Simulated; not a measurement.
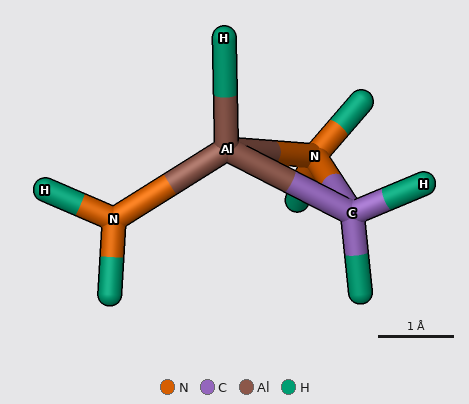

Figure 1. The input geometry (stick view, seen at a tilt). Sticks mark near contacts.

**CH$_{7}$AlN$_{2}$: molecular dynamics**

System: CH$_{7}$AlN$_{2}$.
Method: RKS PBE-d4/def2-SVP.

The geometry comes from this level: PBE0-D4/def2-TZVP. Figures and captions count atoms from 1; the log counts them from 0 in places.

### The input
```yaml
crystal:
  periodic: [false, false, false]
  atoms:
    - {symbol: N, position_ang: [-1.198154, 0.512087, 0.240878]}
    - {symbol: C, position_ang: [-0.064482, 1.259123, -0.460950]}
    - {symbol: Al, position_ang: [0.656947, -0.222043, 0.573955]}
    - {symbol: N, position_ang: [1.037709, -1.756835, -0.249920]}
    - {symbol: H, position_ang: [-1.833085, 0.058749, -0.401571]}
    - {symbol: H, position_ang: [-1.730693, 1.082095, 0.883265]}
    - {symbol: H, position_ang: [-0.019728, 2.288394, -0.112417]}
    - {symbol: H, position_ang: [-0.207053, 1.246290, -1.539554]}
    - {symbol: H, position_ang: [1.020030, -0.034565, 2.106661]}
    - {symbol: H, position_ang: [1.280827, -2.610188, 0.224912]}
    - {symbol: H, position_ang: [1.122984, -1.880006, -1.244759]}
basis:
  gaussian: {orbitals: def2-SVP}
hamiltonian: {xc: {name: PBE}, dispersion: d4}
md: {timestep: 0.5 fs, n_steps: 20, ensemble: nvt_langevin, temperature: 1000, initial_velocities: maxwell_boltzmann, friction: 0.01, seed: 981}
```

Launch command:
```bash
dft run in.yaml --threads 2 --pin off --events-out ev --progress --plain --max-ram 4352MiB
```

### Log
```
Functional definition: PBE
  name "PBE"
  cite "Perdew, Burke & Ernzerhof, Phys. Rev. Lett. 77, 3865 (1996) doi:10.1103/PhysRevLett.77.3865"
  parent pbe
  parameter kappa = 0.804
  parameter beta = 0.06672455060314922
  exchange = pbe_x(kappa = kappa, mu = beta*pi^2/3)
  correlation = pbe_c(beta = beta)
1101 factors; their error is unknown
mean field evaluation 1: about -10697.9694 eV, gradient 8.7e1 eV
mean field evaluation 2: about -10646.9028 eV, gradient 1.5e2 eV
mean field evaluation 4: about -10713.7613 eV, gradient 1.8e1 eV
mean field evaluation 8: about -10714.4694 eV, gradient 7.2e-2 eV
mean field evaluation 16: about -10714.4131 eV, gradient 7.3e-5 eV
mean field -10714.41309588 eV, -393.7474187834 hartree, gradient 1.7e-5 eV, S^2 0.000000; 0 other end points of the search recorded, 0 dependent functions left out
the calculation of the forces begins
reference -10714.41313708 eV, -393.7474202976 hartree; 20, 20 occupied and 75, 75 virtual orbitals, 1101 factors
md step     0: t =     0.00 fs  T =   909.1 K  F+E_penalty+E_count = -10714.59942714 eV  E_kin = 1.292600 eV  (27 SCF iters)
these checks for a lower state are left out or cut short: starts, cluster_reference, orbital_swaps, neighbouring_geometries, increment
1101 factors; their error is unknown
mean field -10714.36435945 eV, -393.7456277527 hartree, gradient 1.3e-5 eV, S^2 0.000000; 0 other end points of the search recorded, 0 dependent functions left out
[... from here on the field's lines of each further geometry are left out, up to the last ...]
md step     1: t =     0.50 fs  T =   870.0 K  F+E_penalty+E_count = -10714.55069777 eV  E_kin = 1.237024 eV  (28 SCF iters, 3 dispersion substeps)
md step     2: t =     1.00 fs  T =   814.1 K  F+E_penalty+E_count = -10714.43287571 eV  E_kin = 1.157573 eV  (29 SCF iters, 3 dispersion substeps)
md step     3: t =     1.50 fs  T =   700.2 K  F+E_penalty+E_count = -10714.30466631 eV  E_kin = 0.995551 eV  (30 SCF iters, 3 dispersion substeps)
md step     4: t =     2.00 fs  T =   640.6 K  F+E_penalty+E_count = -10714.20761549 eV  E_kin = 0.910875 eV  (30 SCF iters, 3 dispersion substeps)
md step     5: t =     2.50 fs  T =   621.0 K  F+E_penalty+E_count = -10714.15332628 eV  E_kin = 0.882945 eV  (29 SCF iters, 3 dispersion substeps)
md step     6: t =     3.00 fs  T =   627.9 K  F+E_penalty+E_count = -10714.14323549 eV  E_kin = 0.892728 eV  (29 SCF iters, 3 dispersion substeps)
md step     7: t =     3.50 fs  T =   624.8 K  F+E_penalty+E_count = -10714.15173834 eV  E_kin = 0.888424 eV  (29 SCF iters, 3 dispersion substeps)
md step     8: t =     4.00 fs  T =   652.3 K  F+E_penalty+E_count = -10714.15059979 eV  E_kin = 0.927479 eV  (29 SCF iters, 3 dispersion substeps)
md step     9: t =     4.50 fs  T =   666.4 K  F+E_penalty+E_count = -10714.13681264 eV  E_kin = 0.947592 eV  (30 SCF iters, 3 dispersion substeps)
md step    10: t =     5.00 fs  T =   690.8 K  F+E_penalty+E_count = -10714.12161264 eV  E_kin = 0.982189 eV  (30 SCF iters, 3 dispersion substeps)
md step    11: t =     5.50 fs  T =   718.3 K  F+E_penalty+E_count = -10714.10438914 eV  E_kin = 1.021377 eV  (30 SCF iters, 3 dispersion substeps)
md step    12: t =     6.00 fs  T =   682.9 K  F+E_penalty+E_count = -10714.08042558 eV  E_kin = 0.971012 eV  (31 SCF iters, 3 dispersion substeps)
md step    13: t =     6.50 fs  T =   624.2 K  F+E_penalty+E_count = -10714.04811347 eV  E_kin = 0.887518 eV  (31 SCF iters, 3 dispersion substeps)
md step    14: t =     7.00 fs  T =   612.1 K  F+E_penalty+E_count = -10714.00671361 eV  E_kin = 0.870267 eV  (30 SCF iters, 3 dispersion substeps)
md step    15: t =     7.50 fs  T =   534.4 K  F+E_penalty+E_count = -10713.95403989 eV  E_kin = 0.759807 eV  (30 SCF iters, 3 dispersion substeps)
md step    16: t =     8.00 fs  T =   488.2 K  F+E_penalty+E_count = -10713.90507901 eV  E_kin = 0.694112 eV  (30 SCF iters, 3 dispersion substeps)
md step    17: t =     8.50 fs  T =   464.1 K  F+E_penalty+E_count = -10713.88729074 eV  E_kin = 0.659885 eV  (30 SCF iters, 3 dispersion substeps)
md step    18: t =     9.00 fs  T =   481.0 K  F+E_penalty+E_count = -10713.91130776 eV  E_kin = 0.683864 eV  (28 SCF iters, 3 dispersion substeps)
md step    19: t =     9.50 fs  T =   514.1 K  F+E_penalty+E_count = -10713.95601272 eV  E_kin = 0.731009 eV  (29 SCF iters, 3 dispersion substeps)
the calculation of the forces begins
reference -10713.80356830 eV, -393.7250190581 hartree; 20, 20 occupied and 75, 75 virtual orbitals, 1101 factors
1101 factors; their error is unknown
mean field evaluation 192: about -10713.8035 eV, gradient 1.3e-3 eV
mean field -10713.80352664 eV, -393.7250175273 hartree, gradient 2.3e-5 eV, S^2 0.000000; 1 other end points of the search recorded, 0 dependent functions left out
the calculation of the forces begins
reference -10713.80356830 eV, -393.7250190581 hartree; 20, 20 occupied and 75, 75 virtual orbitals, 1101 factors
md step    20: t =    10.00 fs  T =   547.5 K  F+E_penalty+E_count = -10713.98530197 eV  E_kin = 0.778407 eV  (28 SCF iters, 3 dispersion substeps)
```

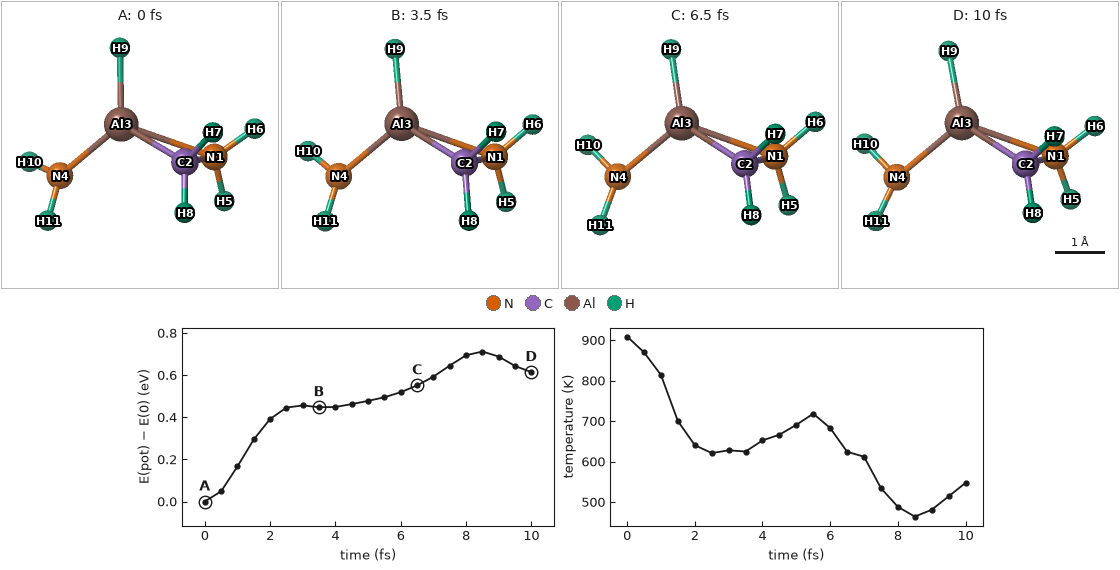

Figure 2. Frames of the molecular dynamics (ball-and-stick, seen at a tilt) above the curves, on which the letters mark them. The trajectory kept here has 21 frames over 10 fs. The temperature starts at 909 K, ranges from 464 to 909 K and averages 578 K over the second half. The potential energy ends 0.614 eV above its first value. After an unweighted best fit of the last frame on the first, the root-mean-square displacement is 0.25 Å, and H9 has moved furthest (0.51 Å).

```
Total energy: -10713.98534362 eV, -393.7316991780 hartree
Atom 0 at    -1.211326     0.575449     0.235739 Å, force     0.699535     0.019138     0.727307 eV/Å
Atom 1 at    -0.103604     1.255191    -0.570808 Å, force     0.605029    -1.184480     2.706838 eV/Å
Atom 2 at     0.625009    -0.208600     0.599412 Å, force     0.214645    -1.156975    -1.165711 eV/Å
Atom 3 at     1.049526    -1.801111    -0.253359 Å, force    -0.358641     1.435426     2.003563 eV/Å
Atom 4 at    -1.904901     0.228993    -0.385493 Å, force    -1.136617    -0.887609    -0.764298 eV/Å
Atom 5 at    -1.684312     1.198891     0.877978 Å, force    -0.296834     0.412287     0.531439 eV/Å
Atom 6 at    -0.093544     2.268701    -0.283768 Å, force     0.297257     2.014049     0.540666 eV/Å
Atom 7 at    -0.423884     1.232148    -1.555780 Å, force    -0.164392    -0.330059    -2.854423 eV/Å
Atom 8 at     0.984735    -0.459133     2.193979 Å, force    -0.146480     0.556087    -0.560652 eV/Å
Atom 9 at     1.625270    -2.255837     0.460331 Å, force     0.090517    -0.651615    -0.278037 eV/Å
Atom 10 at     1.182138    -2.194013    -1.161091 Å, force     0.195981    -0.226249    -0.886691 eV/Å
Dipole moment:    -0.527291     0.310303    -0.185645 e Å
```

### Trajectory as extended XYZ (Å, eV, eV/Å), 9 of the 21 frames kept, from step=0 to step=20
```
11
Properties=species:S:1:pos:R:3:forces:R:3 step=0 time_fs=0.0 energy=-10714.59943 temperature=909.1
N    -1.1982    0.5121    0.2409    0.4389  -0.0288   0.0213
C    -0.0645    1.2591   -0.4610    0.0087  -0.2554   0.1702
Al    0.6569   -0.2220    0.5740    0.3080   0.0187   0.2044
N     1.0377   -1.7568   -0.2499   -0.1421   0.3262   0.1872
H    -1.8331    0.0587   -0.4016   -0.4817  -0.3194  -0.4172
H    -1.7307    1.0821    0.8833   -0.4190   0.3682   0.4592
H    -0.0197    2.2884   -0.1124    0.0623   0.5752   0.1875
H    -0.2071    1.2463   -1.5396   -0.0450   0.0006  -0.6139
H     1.0200   -0.0346    2.1067    0.0346   0.0194   0.1775
H     1.2808   -2.6102    0.2249    0.1456  -0.6031   0.3132
H     1.1230   -1.8800   -1.2448    0.0897  -0.1016  -0.6893
11
Properties=species:S:1:pos:R:3:forces:R:3 step=2 time_fs=1.0 energy=-10714.43288 temperature=814.1
N    -1.2017    0.5174    0.2408    1.9629   0.0020   0.1883
C    -0.0627    1.2528   -0.4690   -0.3221   0.7593  -1.5397
Al    0.6548   -0.2203    0.5782    0.3363  -0.2497  -0.1203
N     1.0413   -1.7616   -0.2526   -0.3324   0.7131   2.0916
H    -1.8158    0.0882   -0.3926   -1.4722  -0.9854  -1.2762
H    -1.6988    1.0752    0.8887   -0.9838   0.9581   1.1068
H    -0.0320    2.3142   -0.1229    0.0609  -0.2911  -0.1317
H    -0.2417    1.2593   -1.6218    0.3189  -0.0516   1.5807
H     1.0148   -0.0867    2.1104    0.0402   0.0906   0.2531
H     1.3196   -2.5753    0.2782    0.1302  -0.4964   0.0693
H     1.1216   -1.8918   -1.2158    0.2609  -0.4488  -2.2219
11
Properties=species:S:1:pos:R:3:forces:R:3 step=5 time_fs=2.5 energy=-10714.15333 temperature=621.0
N    -1.2042    0.5244    0.2407    2.0971   0.1851   0.4302
C    -0.0643    1.2455   -0.4838   -0.5487   1.9760  -2.2497
Al    0.6514   -0.2168    0.5846    0.3868  -0.5919  -0.4903
N     1.0451   -1.7688   -0.2545   -0.2607   0.7014   3.1169
H    -1.8170    0.1205   -0.4034   -1.7551  -1.0593  -1.2970
H    -1.6693    1.0877    0.9152   -0.9171   0.7831   0.8582
H    -0.0439    2.3485   -0.1361    0.0736  -1.2548  -0.4738
H    -0.2867    1.2782   -1.7051    0.6314  -0.1761   2.8575
H     1.0166   -0.1633    2.1231    0.0111   0.1751   0.2130
H     1.3785   -2.5234    0.3607   -0.0655  -0.0431  -0.6110
H     1.1215   -1.9271   -1.2096    0.3470  -0.6954  -2.3538
11
Properties=species:S:1:pos:R:3:forces:R:3 step=8 time_fs=4.0 energy=-10714.15060 temperature=652.3
N    -1.2036    0.5322    0.2408   -0.2653   0.0288  -0.1081
C    -0.0713    1.2422   -0.5005   -0.5526   2.3856  -2.0722
Al    0.6467   -0.2138    0.5892    0.4203  -0.8003  -0.6386
N     1.0477   -1.7760   -0.2523   -0.0291   0.3911   1.3971
H    -1.8599    0.1271   -0.4455   -0.1830   0.0660   0.6159
H    -1.6552    1.1300    0.9544   -0.2500  -0.2837  -0.4390
H    -0.0537    2.3590   -0.1507    0.1067  -1.5063  -0.5936
H    -0.3202    1.2848   -1.7216    0.7746  -0.2289   2.9072
H     1.0199   -0.2385    2.1458   -0.0548   0.2497  -0.0143
H     1.4306   -2.4642    0.4297   -0.1956   0.0525  -1.0970
H     1.1309   -1.9816   -1.2439    0.2288  -0.3547   0.0425
11
Properties=species:S:1:pos:R:3:forces:R:3 step=10 time_fs=5.0 energy=-10714.12161 temperature=690.8
N    -1.2031    0.5387    0.2403   -1.4588   0.1309  -0.1732
C    -0.0760    1.2411   -0.5142   -0.4777   2.2151  -1.4927
Al    0.6428   -0.2125    0.5920    0.4020  -0.8806  -0.7147
N     1.0485   -1.7813   -0.2500   -0.0120   0.3532   0.0403
H    -1.8849    0.1294   -0.4720    0.5549   0.5409   1.4940
H    -1.6588    1.1656    0.9718    0.1518  -0.9404  -1.1931
H    -0.0582    2.3481   -0.1685    0.1484  -1.2678  -0.5150
H    -0.3363    1.2840   -1.6917    0.7661  -0.2489   2.2992
H     1.0148   -0.2855    2.1617   -0.0877   0.2994  -0.1730
H     1.4607   -2.4162    0.4618   -0.1190  -0.2081  -1.0939
H     1.1415   -2.0240   -1.2703    0.1319   0.0064   1.5221
11
Properties=species:S:1:pos:R:3:forces:R:3 step=12 time_fs=6.0 energy=-10714.08043 temperature=682.9
N    -1.2027    0.5471    0.2395   -2.1511   0.1255  -0.2483
C    -0.0809    1.2418   -0.5294   -0.2742   1.5651  -0.3323
Al    0.6386   -0.2116    0.5946    0.3630  -0.9429  -0.7944
N     1.0492   -1.7868   -0.2484   -0.0873   0.4442  -0.7046
H    -1.9049    0.1360   -0.4880    0.9876   0.7665   1.9611
H    -1.6672    1.1939    0.9744    0.3809  -1.2588  -1.5230
H    -0.0665    2.3219   -0.1929    0.2225  -0.5745  -0.2768
H    -0.3499    1.2798   -1.6398    0.5915  -0.2589   0.9553
H     1.0101   -0.3354    2.1755   -0.1170   0.3613  -0.3172
H     1.4921   -2.3679    0.4824    0.0049  -0.4936  -0.9716
H     1.1518   -2.0615   -1.2828    0.0793   0.2661   2.2518
11
Properties=species:S:1:pos:R:3:forces:R:3 step=15 time_fs=7.5 energy=-10713.95404 temperature=534.4
N    -1.2043    0.5593    0.2380   -2.1786  -0.0095  -0.2534
C    -0.0904    1.2463   -0.5511    0.5058  -0.0203   2.7344
Al    0.6334   -0.2102    0.5974    0.2790  -0.9915  -0.9801
N     1.0491   -1.7935   -0.2495   -0.0991   0.4622  -0.7400
H    -1.9231    0.1616   -0.4748    1.0179   0.6313   1.8103
H    -1.6741    1.2112    0.9520    0.3793  -1.0924  -1.2521
H    -0.0836    2.2786   -0.2329    0.3222   0.9878   0.2491
H    -0.3694    1.2642   -1.5540   -0.1665  -0.2736  -2.5713
H     1.0061   -0.3929    2.1864   -0.1439   0.4416  -0.4519
H     1.5391   -2.3109    0.4970    0.0442  -0.6431  -0.8873
H     1.1646   -2.1188   -1.2723    0.0397   0.5074   2.3423
11
Properties=species:S:1:pos:R:3:forces:R:3 step=18 time_fs=9.0 energy=-10713.91131 temperature=481.0
N    -1.2090    0.5699    0.2359   -0.9304  -0.0576   0.1524
C    -0.0986    1.2520   -0.5655    1.0444  -1.2249   4.2318
Al    0.6285   -0.2097    0.5994    0.2133  -1.0584  -1.1121
N     1.0490   -1.7982   -0.2517   -0.1385   0.7943   0.6545
H    -1.9187    0.2020   -0.4280    0.1306  -0.0597   0.6460
H    -1.6778    1.2070    0.9121    0.0617  -0.3586  -0.3549
H    -0.0899    2.2588   -0.2674    0.3324   2.1492   0.6148
H    -0.3992    1.2455   -1.5236   -0.6572  -0.3523  -4.4352
H     0.9957   -0.4346    2.1941   -0.1545   0.5125  -0.5449
H     1.5922   -2.2736    0.4837    0.0019  -0.6199  -0.6642
H     1.1749   -2.1671   -1.2117    0.0963   0.2755   0.8117
11
Properties=species:S:1:pos:R:3:forces:R:3 step=20 time_fs=10.0 energy=-10713.98530 temperature=547.5
N    -1.2113    0.5754    0.2357    0.6995   0.0191   0.7273
C    -0.1036    1.2552   -0.5708    0.6050  -1.1845   2.7068
Al    0.6250   -0.2086    0.5994    0.2146  -1.1570  -1.1657
N     1.0495   -1.8011   -0.2534   -0.3586   1.4354   2.0036
H    -1.9049    0.2290   -0.3855   -1.1366  -0.8876  -0.7643
H    -1.6843    1.1989    0.8780   -0.2968   0.4123   0.5314
H    -0.0935    2.2687   -0.2838    0.2973   2.0140   0.5407
H    -0.4239    1.2321   -1.5558   -0.1644  -0.3301  -2.8544
H     0.9847   -0.4591    2.1940   -0.1465   0.5561  -0.5607
H     1.6253   -2.2558    0.4603    0.0905  -0.6516  -0.2780
H     1.1821   -2.1940   -1.1611    0.1960  -0.2262  -0.8867
```

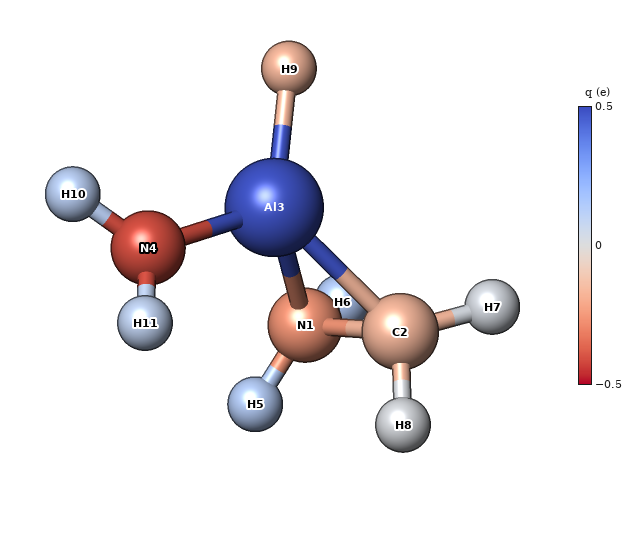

Figure 3. Mulliken charges, as the colour of each atom (ball-and-stick view, seen at a tilt; atoms are numbered from 1 in the order of the input). By element: N −0.40 to −0.25, C −0.16, Al +0.48 and H −0.16 to +0.13 e.

### Summary

- outcome: finished
- mean temperature over the second half: 578 K
- trajectory: 20 steps, 10 fs
- ensemble: nvt_langevin
- temperature in the input: 1000 K
- time step: 0.5 fs
- potential energy (last step): −10713.9853 eV
- mean-field energy (last step): −10713.8036 eV
- dispersion energy (last step): −0.1818 eV
- SCF solution under orbital rotations (last step): stable
- largest force (length of the vector) (last step): 3.016 eV/Å
- dipole moment (last step): 3.07 D
- hardware: 2 threads of Arm Neoverse V1, 23 GiB of memory available, shared host
- wall time: 33 s (CPU time 64 s)
- peak memory: 0.42 GiB

### Remarks

So short a trajectory is not equilibrated. The logged temperature at the start can lie below the typed one, since it is counted over all degrees of freedom. The mean temperature stays far from the 1000 K of the thermostat over the second half: the run isn't equilibrated.
